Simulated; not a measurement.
# SiH₂ (triplet): correlated methods under varied settings at distance Si1–H2 = 1.605 Å

Aim: run SiH₂ (triplet) at one geometry under a spread of methods and options, and see what each costs and gives.

Computed with an electronic-structure code, Gaussian basis. Level: the settings change from run to run.

17 further runs of the same task are left out: 14 that didn't finish, 3 set aside as unsound or not needed.

## (1) The system

The geometry derives from a PBE0/def2-TZVP stationary point (not a proven minimum). One bond is set to the value named and the two fragments are kept rigid.

3 atoms, charge 0, spin multiplicity 3.

Atoms are counted from 1 here; the program's logs count them from 0.

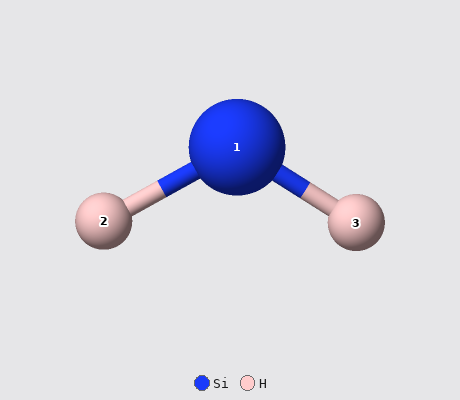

The structure; silicon blue, hydrogen pink; atoms are numbered from 1 in the order of the file.

Coordinates:

```xyz
3

Si    0.00000   -0.05277    0.00343
H     0.00000    0.76554   -1.37729
H     0.00000    0.70488    1.28180
```

## (2) MP2 on ROHF/STO-3G

The input, in.yaml:

```yaml
crystal:
  periodic: [false, false, false]
  atoms:
    - {symbol: Si, position_ang: [0.000000, -0.052771, 0.003427]}
    - {symbol: H, position_ang: [0.000000, 0.765540, -1.377294]}
    - {symbol: H, position_ang: [0.000000, 0.704881, 1.281801]}
basis:
  gaussian: {orbitals: STO-3G}
magnetization: {spin_polarized: false, initial_magnetization: 2}
correlation: {method: mp2, electrons: valence}
```

Launch:

```console
> dft run in.yaml --threads 1 --pin off --events-out ev --progress --plain --max-ram 2393MiB
```

Output:

```text
Functional definition: HF
  name "HF"
  cite "Fock, Z. Phys. 61, 126 (1930) doi:10.1007/BF01340294"
  parent pbe
  exchange = exact_x
  correlation = 0
115 factors; integrals over basis functions are off by at most 1.5e-5 eV
mean field evaluation 1: about -7799.0437 eV, gradient 4.6e0 eV
mean field evaluation 2: about -7799.0479 eV, gradient 4.6e0 eV
mean field evaluation 4: about -7799.4704 eV, gradient 1.3e-1 eV
mean field evaluation 8: about -7799.4705 eV, gradient 3.9e-4 eV
mean field -7799.47046459 eV, -286.6252529029 hartree, gradient 6.5e-7 eV, S^2 2.000000; 0 other end points of the search recorded, 0 dependent functions left out
mean field evaluation 16: about -7799.4711 eV, gradient 4.1e-1 eV
5 core orbitals not correlated: weight in the atoms' cores, before any rotation towards them, 1.000 or more for the frozen orbitals, at most 0.000 for the correlated occupied ones
reference -7799.47046459 eV, -286.6252529029 hartree; 4, 2 occupied and 2, 4 virtual orbitals, 115 factors
second order -0.70228630 eV of doubles, -0.00215548 eV of singles
Total energy: -7800.17490637 eV, -286.6511406608 hartree
```

It took 0.06 s on 1 thread of Arm Neoverse V2, shared host.

## (3) CASCI(6,5)/cc-pVDZ

in.yaml: that of step 2 with these lines changed.

```diff
@@ -7,4 +7,6 @@
 basis:
-  gaussian: {orbitals: STO-3G}
+  gaussian: {orbitals: cc-pVDZ}
 magnetization: {spin_polarized: false, initial_magnetization: 2}
-correlation: {method: mp2, electrons: valence}
+correlation: {active_space: {window: {electrons: 6, orbitals: 5}, fixed_orbitals: true}}
+accuracy: high
+output: {forces: true}
```

Same command.

Output, cut to the lines that bear on the results:

```text
Functional definition: HF
  name "HF"
  cite "Fock, Z. Phys. 61, 126 (1930) doi:10.1007/BF01340294"
  parent pbe
[...]
547 factors; integrals over basis functions are off by at most 3.4e-9 eV
[...]
mean field -7891.44378460 eV, -290.0052100713 hartree, gradient 2.3e-8 eV, S^2 2.000000; 0 other end points of the search recorded, 0 dependent functions left out
reference -7891.44378460 eV, -290.0052100713 hartree; 9, 7 occupied and 19, 21 virtual orbitals, 547 factors
state -7891.60796347 eV, -290.0112435336 hartree
[...]
Total energy: -7891.60796347 eV, -290.0112435336 hartree
Atom 0 at     0.000000    -0.052771     0.003427 Å, force     0.000000     0.861883    -1.309472 eV/Å
Atom 1 at     0.000000     0.765540    -1.377294 Å, force    -0.000000    -0.818220     1.348378 eV/Å
Atom 2 at     0.000000     0.704881     1.281801 Å, force    -0.000000    -0.043663    -0.038906 eV/Å
Dipole moment:     0.000000    -0.059070     0.023937 e Å
```

Wall time 0.36 s (1 thread of Arm Neoverse V2, shared host).

From the report: 48 determinants; active occupations 2.00, 1.99, 1.00, 1.00, 0.01.

## (4) CCSDT(Q)/B on ROHF/6-31G*

The input, in.yaml:

```yaml
crystal:
  periodic: [false, false, false]
  atoms:
    - {symbol: Si, position_ang: [0.000000, -0.052771, 0.003427]}
    - {symbol: H, position_ang: [0.000000, 0.765540, -1.377294]}
    - {symbol: H, position_ang: [0.000000, 0.704881, 1.281801]}
basis:
  gaussian: {orbitals: "6-31G*"}
magnetization: {spin_polarized: false, initial_magnetization: 2}
correlation: {method: ccsdt_q_b, electrons: outside_noble_gas}
```

Launched as before.

Output:

```text
Functional definition: HF
  name "HF"
  cite "Fock, Z. Phys. 61, 126 (1930) doi:10.1007/BF01340294"
  parent pbe
  exchange = exact_x
  correlation = 0
382 factors; integrals over basis functions are off by at most 3.5e-8 eV
mean field evaluation 1: about -7890.2660 eV, gradient 7.2e0 eV
mean field evaluation 2: about -7890.2681 eV, gradient 7.2e0 eV
mean field evaluation 4: about -7890.9008 eV, gradient 5.4e-1 eV
mean field evaluation 8: about -7890.9050 eV, gradient 4.7e-4 eV
mean field evaluation 16: about -7890.9050 eV, gradient 2.3e-6 eV
mean field -7890.90498098 eV, -289.9854094036 hartree, gradient 2.3e-6 eV, S^2 2.000000; 0 other end points of the search recorded, 0 dependent functions left out
5 core orbitals not correlated: weight in the atoms' cores, before any rotation towards them, 1.000 or more for the frozen orbitals, at most 0.000 for the correlated occupied ones
reference -7890.90498098 eV, -289.9854094036 hartree; 4, 2 occupied and 14, 16 virtual orbitals, 382 factors
second order -1.51233413 eV of doubles, -0.02868850 eV of singles
cycle   1  -1.89922173 eV  change   -3.6e-1 eV  update   5.6e-2
cycle   2  -2.11952146 eV  change   -2.2e-1 eV  update   2.6e-2
cycle   3  -2.14133553 eV  change   -2.2e-2 eV  update   7.9e-3
cycle   4  -2.14358339 eV  change   -2.2e-3 eV  update   2.7e-3
cycle   5  -2.14271249 eV  change    8.7e-4 eV  update   1.1e-3
cycle   6  -2.14296925 eV  change   -2.6e-4 eV  update   3.0e-4
cycle   7  -2.14317741 eV  change   -2.1e-4 eV  update   1.0e-4
cycle   8  -2.14312356 eV  change    5.4e-5 eV  update   4.4e-5
cycle   9  -2.14309527 eV  change    2.8e-5 eV  update   1.9e-5
cycle  10  -2.14311127 eV  change   -1.6e-5 eV  update   7.2e-6
cycle  11  -2.14311155 eV  change   -2.8e-7 eV  update   2.9e-6
cycle  12  -2.14311164 eV  change   -9.1e-8 eV  update   1.2e-6
cycle  13  -2.14311054 eV  change    1.1e-6 eV  update   4.7e-7
cycle  14  -2.14311088 eV  change   -3.4e-7 eV  update   2.1e-7
perturbative correction -0.00044849 eV, -0.0000164818 hartree
Total energy: -7893.04854036 eV, -290.0641837576 hartree
```

Run time: 1.3 s. Hardware: 1 thread of Arm Neoverse V2, shared host.

From the report: correlation -2.1436 eV; T1 0.021; largest double amplitude 0.05.

## (5) CASSCF(2,8)/cc-pVDZ

in.yaml: that of step 4 with these lines changed.

```diff
@@ -7,4 +7,4 @@
 basis:
-  gaussian: {orbitals: "6-31G*"}
+  gaussian: {orbitals: cc-pVDZ}
 magnetization: {spin_polarized: false, initial_magnetization: 2}
-correlation: {method: ccsdt_q_b, electrons: outside_noble_gas}
+correlation: {active_space: {window: {electrons: 2, orbitals: 8}}}
```

Same command.

Output:

```text
Functional definition: HF
  name "HF"
  cite "Fock, Z. Phys. 61, 126 (1930) doi:10.1007/BF01340294"
  parent pbe
  exchange = exact_x
  correlation = 0
272 factors; integrals over basis functions are off by at most 1.2e-3 eV
mean field evaluation 1: about -7890.7739 eV, gradient 7.3e0 eV
mean field evaluation 2: about -7890.7748 eV, gradient 7.3e0 eV
mean field evaluation 4: about -7891.4380 eV, gradient 6.0e-1 eV
mean field evaluation 8: about -7891.4438 eV, gradient 4.4e-4 eV
mean field -7891.44376216 eV, -290.0052092468 hartree, gradient 2.5e-6 eV, S^2 2.000000; 0 other end points of the search recorded, 0 dependent functions left out
reference -7891.44376216 eV, -290.0052092468 hartree; 9, 7 occupied and 19, 21 virtual orbitals, 272 factors
state -7891.59750465 eV, -290.0108591790 hartree
Total energy: -7891.59750465 eV, -290.0108591790 hartree
```

Wall time 0.63 s (1 thread of Arm Neoverse V2, shared host).

From the report: 64 determinants; active occupations 0.99, 0.99, 0.00, 0.00, 0.00, 0.00, 0.00, 0.00.

## (6) MRCISD+Q(relaxed)(4,4)/def2-SVP

in.yaml: that of step 5 with these lines changed.

```diff
@@ -7,4 +7,4 @@
 basis:
-  gaussian: {orbitals: cc-pVDZ}
+  gaussian: {orbitals: def2-SVP}
 magnetization: {spin_polarized: false, initial_magnetization: 2}
-correlation: {active_space: {window: {electrons: 2, orbitals: 8}}}
+correlation: {method: fic_mrcisd_q_relaxed, electrons: outside_noble_gas, active_space: {window: {electrons: 4, orbitals: 4}, states: [{multiplicity: 3, weights: [1, 1, 0.5]}], root: 1}}
```

The command is unchanged.

Output:

```text
Functional definition: HF
  name "HF"
  cite "Fock, Z. Phys. 61, 126 (1930) doi:10.1007/BF01340294"
  parent pbe
  exchange = exact_x
  correlation = 0
431 factors; integrals over basis functions are off by at most 2.0e-7 eV
mean field evaluation 1: about -7888.2788 eV, gradient 7.4e0 eV
mean field evaluation 2: about -7888.2790 eV, gradient 7.4e0 eV
mean field evaluation 4: about -7888.9027 eV, gradient 5.5e-1 eV
mean field evaluation 8: about -7888.9071 eV, gradient 2.6e-4 eV
mean field -7888.90708769 eV, -289.9119881793 hartree, gradient 1.0e-6 eV, S^2 2.000000; 0 other end points of the search recorded, 0 dependent functions left out
reference -7888.90708769 eV, -289.9119881793 hartree; 9, 7 occupied and 19, 21 virtual orbitals, 431 factors
state -7889.03367949 eV, -289.9166403423 hartree
state -7884.25295282 eV, -289.7409518775 hartree
state -7883.59904491 eV, -289.7169212050 hartree
contracted CI cycle   1: correlation 0.00000000 eV, 0.0000000000 hartree, residual 1.12e1 eV
contracted CI cycle   2: correlation -2.32155996 eV, -0.0853157549 hartree, residual 1.93e0 eV
contracted CI cycle   3: correlation -2.40781577 eV, -0.0884855975 hartree, residual 5.52e-1 eV
contracted CI cycle   4: correlation -2.41428571 eV, -0.0887233633 hartree, residual 1.80e-1 eV
contracted CI cycle   5: correlation -2.41512324 eV, -0.0887541421 hartree, residual 6.27e-2 eV
contracted CI cycle   6: correlation -2.41521753 eV, -0.0887576072 hartree, residual 2.17e-2 eV
contracted CI cycle   7: correlation -2.41522891 eV, -0.0887580255 hartree, residual 7.34e-3 eV
contracted CI cycle   8: correlation -2.41523025 eV, -0.0887580747 hartree, residual 2.40e-3 eV
contracted CI cycle   9: correlation -2.41523042 eV, -0.0887580809 hartree, residual 9.31e-4 eV
state -7889.03367949 eV, -289.9166403423 hartree; corrected -7891.58657246 eV, -290.0104574284 hartree
contracted CI cycle   1: correlation 0.00000000 eV, 0.0000000000 hartree, residual 1.14e1 eV
contracted CI cycle   2: correlation -2.47871467 eV, -0.0910910841 hartree, residual 2.02e0 eV
contracted CI cycle   3: correlation -2.59642729 eV, -0.0954169429 hartree, residual 6.98e-1 eV
contracted CI cycle   4: correlation -2.61509703 eV, -0.0961030434 hartree, residual 3.71e-1 eV
contracted CI cycle   5: correlation -2.62190799 eV, -0.0963533415 hartree, residual 2.34e-1 eV
contracted CI cycle   6: correlation -2.62408233 eV, -0.0964332471 hartree, residual 1.25e-1 eV
contracted CI cycle   7: correlation -2.62461358 eV, -0.0964527700 hartree, residual 5.40e-2 eV
contracted CI cycle   8: correlation -2.62470599 eV, -0.0964561662 hartree, residual 2.03e-2 eV
contracted CI cycle   9: correlation -2.62471973 eV, -0.0964566709 hartree, residual 9.48e-3 eV
contracted CI cycle  10: correlation -2.62472307 eV, -0.0964567939 hartree, residual 4.87e-3 eV
contracted CI cycle  11: correlation -2.62472394 eV, -0.0964568257 hartree, residual 2.24e-3 eV
contracted CI cycle  12: correlation -2.62472412 eV, -0.0964568324 hartree, residual 1.02e-3 eV
contracted CI cycle  13: correlation -2.62472416 eV, -0.0964568338 hartree, residual 4.36e-4 eV
contracted CI cycle  14: correlation -2.62472417 eV, -0.0964568341 hartree, residual 1.81e-4 eV
state -7884.25295282 eV, -289.7409518775 hartree; corrected -7887.08295918 eV, -289.8449526929 hartree
contracted CI cycle   1: correlation 0.00000000 eV, 0.0000000000 hartree, residual 1.09e1 eV
contracted CI cycle   2: correlation -2.69513801 eV, -0.0990444951 hartree, residual 2.26e0 eV
contracted CI cycle   3: correlation -2.60103483 eV, -0.0955862669 hartree, residual 4.07e0 eV
contracted CI cycle   4: correlation -2.88852643 eV, -0.1061513882 hartree, residual 1.87e0 eV
contracted CI cycle   5: correlation -3.01065864 eV, -0.1106396642 hartree, residual 4.14e0 eV
contracted CI cycle   6: correlation -2.94717015 eV, -0.1083065052 hartree, residual 1.29e0 eV
contracted CI cycle   7: correlation -2.98175851 eV, -0.1095776042 hartree, residual 1.63e0 eV
contracted CI cycle   8: correlation -2.98057230 eV, -0.1095340116 hartree, residual 1.32e0 eV
contracted CI cycle   9: correlation -3.00589659 eV, -0.1104646622 hartree, residual 7.18e-1 eV
contracted CI cycle  10: correlation -3.00560018 eV, -0.1104537693 hartree, residual 8.72e-1 eV
contracted CI cycle  11: correlation -3.01135966 eV, -0.1106654262 hartree, residual 4.55e-1 eV
contracted CI cycle  12: correlation -3.00925085 eV, -0.1105879290 hartree, residual 8.06e-1 eV
contracted CI cycle  13: correlation -3.01464079 eV, -0.1107860057 hartree, residual 3.70e-1 eV
contracted CI cycle  14: correlation -3.01924417 eV, -0.1109551766 hartree, residual 6.04e-1 eV
contracted CI cycle  15: correlation -3.01650910 eV, -0.1108546648 hartree, residual 2.25e-1 eV
contracted CI cycle  16: correlation -3.01734756 eV, -0.1108854776 hartree, residual 1.58e-1 eV
contracted CI cycle  17: correlation -3.01719637 eV, -0.1108799214 hartree, residual 1.64e-1 eV
contracted CI cycle  18: correlation -3.01753213 eV, -0.1108922606 hartree, residual 1.01e-1 eV
contracted CI cycle  19: correlation -3.01766939 eV, -0.1108973045 hartree, residual 1.11e-1 eV
contracted CI cycle  20: correlation -3.01758359 eV, -0.1108941516 hartree, residual 1.07e-1 eV
contracted CI cycle  21: correlation -3.01777115 eV, -0.1109010444 hartree, residual 8.23e-2 eV
contracted CI cycle  22: correlation -3.01776954 eV, -0.1109009852 hartree, residual 7.67e-2 eV
contracted CI cycle  23: correlation -3.01784556 eV, -0.1109037787 hartree, residual 6.79e-2 eV
contracted CI cycle  24: correlation -3.01784065 eV, -0.1109035984 hartree, residual 8.82e-2 eV
contracted CI cycle  25: correlation -3.01786612 eV, -0.1109045343 hartree, residual 5.56e-2 eV
contracted CI cycle  26: correlation -3.01789499 eV, -0.1109055952 hartree, residual 4.45e-2 eV
contracted CI cycle  27: correlation -3.01789049 eV, -0.1109054300 hartree, residual 6.26e-2 eV
contracted CI cycle  28: correlation -3.01792358 eV, -0.1109066459 hartree, residual 3.19e-2 eV
contracted CI cycle  29: correlation -3.01788133 eV, -0.1109050933 hartree, residual 1.19e-1 eV
contracted CI cycle  30: correlation -3.01794107 eV, -0.1109072887 hartree, residual 2.56e-2 eV
contracted CI cycle  31: correlation -3.01794498 eV, -0.1109074325 hartree, residual 2.20e-2 eV
contracted CI cycle  32: correlation -3.01779381 eV, -0.1109018770 hartree, residual 2.84e-1 eV
contracted CI cycle  33: correlation -3.01794988 eV, -0.1109076123 hartree, residual 1.85e-2 eV
contracted CI cycle  34: correlation -3.01795658 eV, -0.1109078587 hartree, residual 1.16e-2 eV
contracted CI cycle  35: correlation -3.01795476 eV, -0.1109077916 hartree, residual 1.34e-2 eV
contracted CI cycle  36: correlation -3.01795699 eV, -0.1109078737 hartree, residual 7.58e-3 eV
contracted CI cycle  37: correlation -3.01795688 eV, -0.1109078696 hartree, residual 7.40e-3 eV
contracted CI cycle  38: correlation -3.01795691 eV, -0.1109078707 hartree, residual 7.16e-3 eV
contracted CI cycle  39: correlation -3.01795765 eV, -0.1109078981 hartree, residual 7.29e-3 eV
contracted CI cycle  40: correlation -3.01795764 eV, -0.1109078975 hartree, residual 6.47e-3 eV
contracted CI cycle  41: correlation -3.01795815 eV, -0.1109079165 hartree, residual 5.55e-3 eV
contracted CI cycle  42: correlation -3.01795814 eV, -0.1109079161 hartree, residual 6.57e-3 eV
contracted CI cycle  43: correlation -3.01795843 eV, -0.1109079266 hartree, residual 3.27e-3 eV
contracted CI cycle  44: correlation -3.01795844 eV, -0.1109079270 hartree, residual 2.99e-3 eV
contracted CI cycle  45: correlation -3.01795841 eV, -0.1109079260 hartree, residual 4.00e-3 eV
contracted CI cycle  46: correlation -3.01795858 eV, -0.1109079320 hartree, residual 2.75e-3 eV
contracted CI cycle  47: correlation -3.01795840 eV, -0.1109079255 hartree, residual 6.10e-3 eV
contracted CI cycle  48: correlation -3.01795869 eV, -0.1109079364 hartree, residual 1.83e-3 eV
contracted CI cycle  49: correlation -3.01795876 eV, -0.1109079389 hartree, residual 1.55e-3 eV
contracted CI cycle  50: correlation -3.01795873 eV, -0.1109079377 hartree, residual 1.17e-3 eV
contracted CI cycle  51: correlation -3.01795873 eV, -0.1109079377 hartree, residual 1.19e-3 eV
contracted CI cycle  52: correlation -3.01795876 eV, -0.1109079389 hartree, residual 8.64e-4 eV
contracted CI cycle  53: correlation -3.01795875 eV, -0.1109079384 hartree, residual 8.54e-4 eV
contracted CI cycle  54: correlation -3.01795876 eV, -0.1109079388 hartree, residual 5.02e-4 eV
contracted CI cycle  55: correlation -3.01795876 eV, -0.1109079388 hartree, residual 4.72e-4 eV
contracted CI cycle  56: correlation -3.01795876 eV, -0.1109079389 hartree, residual 4.44e-4 eV
contracted CI cycle  57: correlation -3.01795876 eV, -0.1109079389 hartree, residual 5.55e-4 eV
contracted CI cycle  58: correlation -3.01795876 eV, -0.1109079389 hartree, residual 4.32e-4 eV
state -7883.59904491 eV, -289.7169212050 hartree; corrected -7887.12947792 eV, -289.8466622252 hartree
Total energy: -7887.08295918 eV, -289.8449526929 hartree
```

It took 0.93 s on 1 thread of Arm Neoverse V2, shared host.

From the report: 18 determinants; active occupations (of the averaged states) 1.77, 1.14, 0.66, 0.43.

[end of part 1 of 2]
